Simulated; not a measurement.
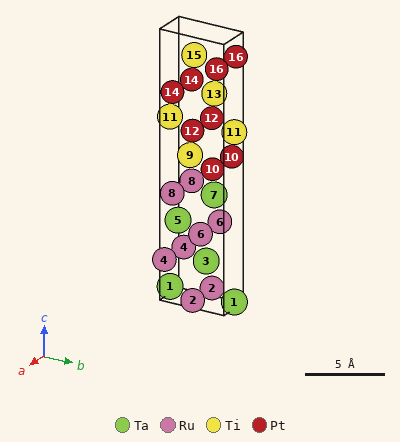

Figure 1. The starting structure (spheres-only view of the reduced cell, seen slightly off an axis; atoms are numbered from 1 in the order of the input). An atom can appear more than once, as a periodic image.

TaTiRuPt: geometry relaxation (part 1 of 3)

- system: TaTiRuPt (interface cell, 16 atoms in the cell)
- method: DFT PBE, scalar-relativistic, plane waves, PAW, no spin polarisation

The structure derives from an entry of the Crystallography Open Database. It belongs to a series of runs on one base structure; here: coherent stack. Figures and captions count atoms from 1; the log counts them from 0 in places.

**Input file**
```yaml
crystal:
  lattice:
    - [3.1736664293, 0.0, 0.0]
    - [0.0, 4.4882421068, 0.0]
    - [0.0, 20.2447300045, 17.8523346685]
  atoms:
    - { symbol: Ta, position: [0.5, 0.8736687777, 0.0280075413] }
    - { symbol: Ru, position: [0.0, 0.3736687777, 0.0280075413] }
    - { symbol: Ta, position: [0.5, 0.8066636666, 0.1537121673] }
    - { symbol: Ru, position: [0.0, 0.3066636666, 0.1537121673] }
    - { symbol: Ta, position: [0.5, 0.7396585555, 0.2794167933] }
    - { symbol: Ru, position: [0.0, 0.2396585555, 0.2794167933] }
    - { symbol: Ta, position: [0.5, 0.6726534444, 0.4051214194] }
    - { symbol: Ru, position: [0.0, 0.1726534444, 0.4051214194] }
    - { symbol: Ti, position: [0.5, 0.6726534444, 0.5301214194] }
    - { symbol: Pt, position: [0.0, 0.1726534444, 0.5301214194] }
    - { symbol: Ti, position: [0.5, 0.7396585555, 0.6544167933] }
    - { symbol: Pt, position: [0.0, 0.2396585555, 0.6544167933] }
    - { symbol: Ti, position: [0.5, 0.8066636666, 0.7787121673] }
    - { symbol: Pt, position: [0.0, 0.3066636666, 0.7787121673] }
    - { symbol: Ti, position: [0.5, 0.8736687778, 0.9030075413] }
    - { symbol: Pt, position: [0.0, 0.3736687777, 0.9030075413] }
basis:
  ecutwfc: 420
kpoints:
  mp_grid: { grid: [11, 8, 2] }
hamiltonian:
  xc: pbe
scf:
  occupations: { method: gaussian, width: 0.1 }
output:
  forces: true
  stress: true
  eigenvalues: true
  populations: true
  write_density: true
  write_potential: true
  elf: true
  volumetric_format: npy
relax:
  adjacent_minimum: "off"
  f_tol: 0.02
  max_steps: 70
  cell: { fix: [a, b, gamma], stress_tol: 0.15 }
```

Command:
```bash
dft run input.yaml --threads 2 --pin off --max-ram 5120MiB --backend cpu --events-out ev --progress --plain --runs-dir out
```

**What the program printed**
```
Engine: dft, x86_64-unknown-linux-gnu
Pseudopotentials: kind: paw
Pseudopotential: Ta, paw, valence charge 13, recommended cutoff 420 eV (normal), Ta.paw
Pseudopotential: Ru, paw, valence charge 16, recommended cutoff 420 eV (normal), Ru.paw
Pseudopotential: Ti, paw, valence charge 12, recommended cutoff 420 eV (normal), Ti.paw
Pseudopotential: Pt, paw, valence charge 18, recommended cutoff 420 eV (normal), Pt.paw
Functional definition: PBE
  parameter kappa = 0.804
  parameter beta = 0.06672455060314922
  exchange = pbe_x(kappa = kappa, mu = beta*pi^2/3)
  correlation = pbe_c(beta = beta)
Crystal: 16 atoms, lattice volume = 254.292 Å³
Basis set: ecut = 420 eV, 4959 PW (Γ), exchange–correlation on 48×60×384 points (8 copies of the dense FFT grid, shifted against one another)
Bands: 142, of which v1, the nominal top of the filled ones, is band 118 counted from 1 (117 counted from 0)
Symmetry: 4 space group operations
Space group: P2/m (ITA 10), of the structure as read, at distance tolerance 6.3e-5 Å
k-points: 60 of 176
Non-local potential: Ta, projectors of the file, l = 0: 3, l = 1: 2, l = 2: 2, l = 3: 1
Non-local potential: Ru, projectors of the file, l = 0: 3, l = 1: 2, l = 2: 2, l = 3: 1
Non-local potential: Ti, projectors of the file, l = 0: 3, l = 1: 2, l = 2: 3, l = 3: 1
Non-local potential: Pt, projectors of the file, l = 0: 3, l = 1: 2, l = 2: 2, l = 3: 1
PAW form: soft (Blöchl's): semilocal exchange-correlation on the pseudo side does not see the compensation charge
PAW one-centre angular grid: Ta, 590 points (default); XC on 64 Gauss nodes
PAW one-centre angular grid: Ru, 590 points (default); XC on 64 Gauss nodes
PAW one-centre angular grid: Ti, 590 points (default); XC on 64 Gauss nodes
PAW one-centre angular grid: Pt, 590 points (default); XC on 64 Gauss nodes
Initial density: superposition of atomic densities (neutral atoms: chi_scale 0, normalization atom), corrected by the library's trained network
Initial wavefunctions: pseudopotential atomic-orbital guess
Functional: x = pbe(κ = 0.804, μ = 0.2195149727645171), c = pbe(β = 0.06672455060314922)
SCF iter   1: F=—  HF=-123343.786760 eV  |F-HF|=—  |Δ(HF+E_count)|=         —  Δρ=2.06e-2  dr2=2.08e1  ethr=1.77e-3  ⟨swp⟩=4.4  Hψ=25815  notcnv=0
preconditioner: auto → Kerker (q_TF=auto, 2.695 Å⁻¹)  [metal: Δε(μ)=0.009 eV  Ē_g=4.666 eV  σ=0.100 eV  W_gap=0.05  n_scr=88 (ndim 8)  ℏωp=24.2 eV  f_vac=0.000  D(μ)=14.77/eV (n_scr^D=146)]
SCF iter   2: F=—  HF=-123343.624233 eV  |F-HF|=—  |Δ(HF+E_count)|=   1.63e-1  Δρ=9.16e-3  dr2=6.44e0  ethr=1.77e-3  ⟨swp⟩=1.0  Hψ=9840  notcnv=0  defer=2
SCF iter   3: F=—  HF=-123343.558453 eV  |F-HF|=—  |Δ(HF+E_count)|=   6.58e-2  Δρ=2.76e-3  dr2=1.93e-2  ethr=1.77e-3  ⟨swp⟩=1.0  Hψ=7794  notcnv=0  defer=2
SCF iter   4: F=—  HF=-123343.555976 eV  |F-HF|=—  |Δ(HF+E_count)|=   2.48e-3  Δρ=8.38e-4  dr2=5.22e-2  ethr=8.17e-6  ⟨swp⟩=2.0  Hψ=9950  notcnv=0  defer=139
SCF iter   5: F=—  HF=-123343.555244 eV  |F-HF|=—  |Δ(HF+E_count)|=   7.32e-4  Δρ=3.02e-4  dr2=1.37e-3  ethr=8.17e-6  ⟨swp⟩=1.2  Hψ=7818  notcnv=0  defer=139
SCF iter   6: F=—  HF=-123343.555205 eV  |F-HF|=—  |Δ(HF+E_count)|=   3.91e-5  Δρ=6.40e-5  dr2=4.28e-5  ethr=5.79e-7  ⟨swp⟩=1.0  Hψ=7793  notcnv=0  defer=139
SCF iter   7: F=—  HF=-123343.555158 eV  |F-HF|=—  |Δ(HF+E_count)|=   4.71e-5  Δρ=1.35e-5  dr2=6.15e-7  ethr=1.81e-8  ⟨swp⟩=1.9  Hψ=13108  notcnv=0  defer=122
SCF iter   8: F=-123343.555158 eV  HF=-123343.555158 eV  |F-HF|=5.19e-8  |Δ(HF+E_count)|=   4.74e-8  Δρ=4.27e-6  dr2=7.37e-8  ethr=4.24e-11  ⟨swp⟩=12.8  Hψ=61409  notcnv=0
SCF 1 converged in 8 iterations: F = -123343.555158 eV  dr2 = 7.37e-8
  greatest PAW one-centre occupation: 1.000 electrons in one spin orbital (limit 2), on the Pt atom at site 15 (counted from 0), in its partial waves of l = 0
relax step   1: F+E_penalty+E_count = -123343.55515802 eV  Δ(F+E_penalty+E_count) = +0.000e0 eV  max|allowed force component| = 4.544e-1 eV/Å  Δτ_max = 0.0000 Å  P = +0.398 GPa  Ω = 254.292 Å³  fix = [a, b, gamma]  reactions: a -0.859, b +2.047 GPa  (8 SCF iters, dr2 threshold 1.00e-7 eV, accepted)
Crystal: 16 atoms, lattice volume = 253.917 Å³
Basis set: ecut = 420 eV, 4973 PW (Γ), exchange–correlation on 48×60×384 points (8 copies of the dense FFT grid, shifted against one another)
Initial density: handed on by an earlier stage of this run
Initial wavefunctions: those handed on with the density
iter 1 solved again at ethr=1.97e-3 eV; its pass at ethr=3.10e-3 eV (dr2=4.64e0 eV) is discarded
SCF iter   1: F=—  HF=-123344.095760 eV  |F-HF|=—  |Δ(HF+E_count)|=         —  Δρ=2.25e-2  dr2=4.62e0  ethr=1.97e-3  ⟨swp⟩=1.0  Hψ=42445  notcnv=0
preconditioner: auto → Kerker (q_TF=auto, 2.695 Å⁻¹)  [metal: Δε(μ)=0.001 eV  Ē_g=4.691 eV  σ=0.100 eV  W_gap=0.01  n_scr=90 (ndim 8)  ℏωp=24.2 eV  f_vac=0.000  D(μ)=14.33/eV (n_scr^D=144)]
SCF iter   2: F=—  HF=-123343.875177 eV  |F-HF|=—  |Δ(HF+E_count)|=   2.21e-1  Δρ=1.18e-2  dr2=1.63e0  ethr=1.96e-3  ⟨swp⟩=1.0  Hψ=8520  notcnv=0
SCF iter   3: F=—  HF=-123343.774862 eV  |F-HF|=—  |Δ(HF+E_count)|=   1.00e-1  Δρ=1.86e-3  dr2=2.25e-2  ethr=6.90e-4  ⟨swp⟩=2.0  Hψ=9570  notcnv=0
SCF iter   4: F=—  HF=-123343.774322 eV  |F-HF|=—  |Δ(HF+E_count)|=   5.40e-4  Δρ=5.22e-4  dr2=7.66e-3  ethr=9.52e-6  ⟨swp⟩=2.0  Hψ=10884  notcnv=0
SCF iter   5: F=—  HF=-123343.774099 eV  |F-HF|=—  |Δ(HF+E_count)|=   2.23e-4  Δρ=1.75e-4  dr2=5.16e-4  ethr=3.24e-6  ⟨swp⟩=1.0  Hψ=8529  notcnv=0
SCF iter   6: F=—  HF=-123343.774042 eV  |F-HF|=—  |Δ(HF+E_count)|=   5.73e-5  Δρ=5.44e-5  dr2=7.41e-5  ethr=2.19e-7  ⟨swp⟩=1.1  Hψ=8497  notcnv=0
SCF iter   7: F=—  HF=-123343.774040 eV  |F-HF|=—  |Δ(HF+E_count)|=   1.49e-6  Δρ=1.56e-5  dr2=2.95e-6  ethr=3.14e-8  ⟨swp⟩=1.0  Hψ=8490  notcnv=0
SCF iter   8: F=-123343.774040 eV  HF=-123343.774040 eV  |F-HF|=1.02e-7  |Δ(HF+E_count)|=   8.04e-8  Δρ=4.53e-6  dr2=1.24e-7  ethr=6.78e-10  ⟨swp⟩=11.5  Hψ=61413  notcnv=0
SCF 2 converged in 8 iterations: F = -123343.774040 eV  dr2 = 1.24e-7
[... from here on the iterations of each SCF are left out, up to the last one ...]
relax step   2: F+E_penalty+E_count = -123343.77404016 eV  Δ(F+E_penalty+E_count) = -2.189e-1 eV  max|allowed force component| = 4.348e-1 eV/Å  Δτ_max = 0.1239 Å  P = +1.137 GPa  Ω = 253.917 Å³  energy of the carried Pulay correction = +1.402e-4 eV  fix = [a, b, gamma]  reactions: a -2.988, b +4.166 GPa  (8 SCF iters, dr2 threshold 1.60e-6 eV, accepted)
Crystal: 16 atoms, lattice volume = 255.946 Å³
Basis set: ecut = 420 eV, 4991 PW (Γ), exchange–correlation on 48×60×384 points (8 copies of the dense FFT grid, shifted against one another)
preconditioner: auto → Kerker (q_TF=auto, 2.692 Å⁻¹)  [metal: Δε(μ)=0.006 eV  Ē_g=4.674 eV  σ=0.100 eV  W_gap=0.03  n_scr=90 (ndim 8)  ℏωp=24.1 eV  f_vac=0.000  D(μ)=14.25/eV (n_scr^D=144)]
SCF 3 converged in 7 iterations: F = -123343.882408 eV  dr2 = 1.50e-6
  Residual-converged pass: ⟨swp⟩=1.0  Hψ=8761  notcnv=0  max |occ|·‖R‖ = 7.1e-9 eV (tolerance 1.0e-8 eV)  dr2=1.50e-6  dr2_onsite=4.70e-8  max |Δocc| = 1.2e-10
relax step   3: F+E_penalty+E_count = -123343.88240816 eV  Δ(F+E_penalty+E_count) = -1.084e-1 eV  max|allowed force component| = 2.439e-1 eV/Å  Δτ_max = 0.0904 Å  P = -0.753 GPa  Ω = 255.946 Å³  energy of the carried Pulay correction = -6.155e-4 eV  fix = [a, b, gamma]  reactions: a -3.866, b +2.442 GPa  (7 SCF iters, dr2 threshold 1.60e-6 eV, accepted)
Crystal: 16 atoms, lattice volume = 255.312 Å³
Basis set: ecut = 420 eV, 4977 PW (Γ), exchange–correlation on 48×60×384 points (8 copies of the dense FFT grid, shifted against one another)
preconditioner: auto → Kerker (q_TF=auto, 2.693 Å⁻¹)  [metal: Δε(μ)=0.003 eV  Ē_g=4.685 eV  σ=0.100 eV  W_gap=0.02  n_scr=90 (ndim 8)  ℏωp=24.2 eV  f_vac=0.000  D(μ)=14.95/eV (n_scr^D=150)]
SCF 4 converged in 6 iterations: F = -123343.905138 eV  dr2 = 1.49e-6
relax step   4: F+E_penalty+E_count = -123343.90513773 eV  Δ(F+E_penalty+E_count) = -2.273e-2 eV  max|allowed force component| = 1.232e-1 eV/Å  Δτ_max = 0.0332 Å  P = -0.120 GPa  Ω = 255.312 Å³  energy of the carried Pulay correction = -3.802e-4 eV  fix = [a, b, gamma]  reactions: a -3.274, b +2.878 GPa  (6 SCF iters, dr2 threshold 1.60e-6 eV, accepted)
Crystal: 16 atoms, lattice volume = 255.305 Å³
Basis set: ecut = 420 eV, 4981 PW (Γ), exchange–correlation on 48×60×384 points (8 copies of the dense FFT grid, shifted against one another)
preconditioner: auto → Kerker (q_TF=auto, 2.693 Å⁻¹)  [metal: Δε(μ)=0.002 eV  Ē_g=4.691 eV  σ=0.100 eV  W_gap=0.01  n_scr=90 (ndim 8)  ℏωp=24.2 eV  f_vac=0.000  D(μ)=15.74/eV (n_scr^D=154)]
SCF 5 converged in 6 iterations: F = -123343.910611 eV  dr2 = 4.59e-7
relax step   5: F+E_penalty+E_count = -123343.91061092 eV  Δ(F+E_penalty+E_count) = -5.473e-3 eV  max|allowed force component| = 5.220e-2 eV/Å  Δτ_max = 0.0186 Å  P = -0.103 GPa  Ω = 255.305 Å³  energy of the carried Pulay correction = -3.774e-4 eV  fix = [a, b, gamma]  reactions: a -3.080, b +2.790 GPa  (6 SCF iters, dr2 threshold 9.48e-7 eV, accepted)
Crystal: 16 atoms, lattice volume = 255.542 Å³
Basis set: ecut = 420 eV, 4985 PW (Γ), exchange–correlation on 48×60×384 points (8 copies of the dense FFT grid, shifted against one another)
preconditioner: auto → Kerker (q_TF=auto, 2.692 Å⁻¹)  [metal: Δε(μ)=0.007 eV  Ē_g=4.685 eV  σ=0.100 eV  W_gap=0.04  n_scr=90 (ndim 8)  ℏωp=24.1 eV  f_vac=0.000  D(μ)=15.14/eV (n_scr^D=150)]
SCF 6 converged in 7 iterations: F = -123343.913232 eV  dr2 = 3.55e-8
relax step   6: F+E_penalty+E_count = -123343.91323184 eV  Δ(F+E_penalty+E_count) = -2.621e-3 eV  max|allowed force component| = 2.983e-2 eV/Å  Δτ_max = 0.0152 Å  P = -0.334 GPa  Ω = 255.542 Å³  energy of the carried Pulay correction = -4.655e-4 eV  fix = [a, b, gamma]  reactions: a -3.333, b +2.658 GPa  (7 SCF iters, dr2 threshold 1.70e-7 eV, accepted)
Crystal: 16 atoms, lattice volume = 255.324 Å³
preconditioner: auto → Kerker (q_TF=auto, 2.693 Å⁻¹)  [metal: Δε(μ)=0.003 eV  Ē_g=4.687 eV  σ=0.100 eV  W_gap=0.01  n_scr=90 (ndim 8)  ℏωp=24.2 eV  f_vac=0.000  D(μ)=15.07/eV (n_scr^D=150)]
SCF 7 converged in 7 iterations: F = -123343.915178 eV  dr2 = 7.96e-8
relax step   7: F+E_penalty+E_count = -123343.91517770 eV  Δ(F+E_penalty+E_count) = -1.946e-3 eV  max|allowed force component| = 2.541e-2 eV/Å  Δτ_max = 0.0266 Å  P = -0.130 GPa  Ω = 255.324 Å³  energy of the carried Pulay correction = -3.845e-4 eV  fix = [a, b, gamma]  reactions: a -3.146, b +2.823 GPa  (7 SCF iters, dr2 threshold 2.66e-7 eV, accepted)
Crystal: 16 atoms, lattice volume = 255.175 Å³
preconditioner: auto → Kerker (q_TF=auto, 2.693 Å⁻¹)  [metal: Δε(μ)=0.005 eV  Ē_g=4.690 eV  σ=0.100 eV  W_gap=0.03  n_scr=90 (ndim 8)  ℏωp=24.2 eV  f_vac=0.000  D(μ)=14.36/eV (n_scr^D=144)]
SCF 8 converged in 7 iterations: F = -123343.917602 eV  dr2 = 1.99e-8
relax step   8: F+E_penalty+E_count = -123343.91760204 eV  Δ(F+E_penalty+E_count) = -2.424e-3 eV  max|allowed force component| = 2.613e-2 eV/Å  Δτ_max = 0.0350 Å  P = +0.017 GPa  Ω = 255.175 Å³  energy of the carried Pulay correction = -3.293e-4 eV  fix = [a, b, gamma]  reactions: a -2.968, b +2.905 GPa  (7 SCF iters, dr2 threshold 4.04e-8 eV, accepted)
Crystal: 16 atoms, lattice volume = 255.200 Å³
preconditioner: auto → Kerker (q_TF=auto, 2.693 Å⁻¹)  [metal: Δε(μ)=0.003 eV  Ē_g=4.697 eV  σ=0.100 eV  W_gap=0.02  n_scr=90 (ndim 8)  ℏωp=24.2 eV  f_vac=0.000  D(μ)=13.07/eV (n_scr^D=124)]
SCF 9 converged in 9 iterations: F = -123343.923583 eV  dr2 = 1.07e-9
relax step   9: F+E_penalty+E_count = -123343.92358257 eV  Δ(F+E_penalty+E_count) = -5.981e-3 eV  max|allowed force component| = 3.905e-2 eV/Å  Δτ_max = 0.0542 Å  P = +0.020 GPa  Ω = 255.200 Å³  energy of the carried Pulay correction = -3.386e-4 eV  fix = [a, b, gamma]  reactions: a -2.858, b +2.799 GPa  (9 SCF iters, accepted)
Crystal: 16 atoms, lattice volume = 255.027 Å³
Basis set: ecut = 420 eV, 4969 PW (Γ), exchange–correlation on 48×60×384 points (8 copies of the dense FFT grid, shifted against one another)
preconditioner: auto → Kerker (q_TF=auto, 2.693 Å⁻¹)  [metal: Δε(μ)=0.005 eV  Ē_g=4.705 eV  σ=0.100 eV  W_gap=0.03  n_scr=90 (ndim 8)  ℏωp=24.2 eV  f_vac=0.000  D(μ)=10.89/eV (n_scr^D=96)]
SCF 10 converged in 8 iterations: F = -123343.926391 eV  dr2 = 9.81e-8
relax step  10: F+E_penalty+E_count = -123343.92639146 eV  Δ(F+E_penalty+E_count) = -2.809e-3 eV  max|allowed force component| = 8.475e-2 eV/Å  Δτ_max = 0.0861 Å  P = +0.173 GPa  Ω = 255.027 Å³  energy of the carried Pulay correction = -2.740e-4 eV  fix = [a, b, gamma]  reactions: a -2.666, b +2.732 GPa  (8 SCF iters, dr2 threshold 1.37e-7 eV, accepted)
Crystal: 16 atoms, lattice volume = 255.281 Å³
preconditioner: auto → Kerker (q_TF=auto, 2.693 Å⁻¹)  [metal: Δε(μ)=0.011 eV  Ē_g=4.714 eV  σ=0.100 eV  W_gap=0.06  n_scr=90 (ndim 8)  ℏωp=24.2 eV  f_vac=0.000  D(μ)=13.89/eV (n_scr^D=134)]
SCF 11 converged in 7 iterations: F = -123343.929106 eV  dr2 = 1.38e-7
relax step  11: F+E_penalty+E_count = -123343.92910556 eV  Δ(F+E_penalty+E_count) = -2.714e-3 eV  max|allowed force component| = 4.080e-2 eV/Å  Δτ_max = 0.0309 Å  P = -0.083 GPa  Ω = 255.281 Å³  energy of the carried Pulay correction = -3.685e-4 eV  fix = [a, b, gamma]  reactions: a -2.699, b +2.549 GPa  (7 SCF iters, dr2 threshold 1.04e-6 eV, accepted)
preconditioner: auto → Kerker (q_TF=auto, 2.693 Å⁻¹)  [metal: Δε(μ)=0.020 eV  Ē_g=4.706 eV  σ=0.100 eV  W_gap=0.11  n_scr=90 (ndim 8)  ℏωp=24.2 eV  f_vac=0.000  D(μ)=12.84/eV (n_scr^D=124)]
SCF 12 converged in 6 iterations: F = -123343.930120 eV  dr2 = 9.62e-8
relax step  12: F+E_penalty+E_count = -123343.93011994 eV  Δ(F+E_penalty+E_count) = -1.014e-3 eV  max|allowed force component| = 6.399e-3 eV/Å  Δτ_max = 0.0082 Å  P = -0.084 GPa  Ω = 255.305 Å³  energy of the carried Pulay correction = -3.776e-4 eV  fix = [a, b, gamma]  reactions: a -2.748, b +2.547 GPa  (6 SCF iters, dr2 threshold 1.34e-7 eV, accepted)
Initial wavefunctions: pseudopotential atomic-orbital guess (no wavefunctions were taken with the density)
iter 1 solved again at ethr=1.37e-7 eV; its pass at ethr=3.10e-3 eV (dr2=3.23e-4 eV) is discarded
```

Timing: the PBE cell relaxation behind this (16 atoms in its input) needed 6.1 min of wall time on 2 threads of AMD EPYC 9R45 (Zen 5), with a peak memory of 1.9 GiB. The host was shared, and the program was a development build.
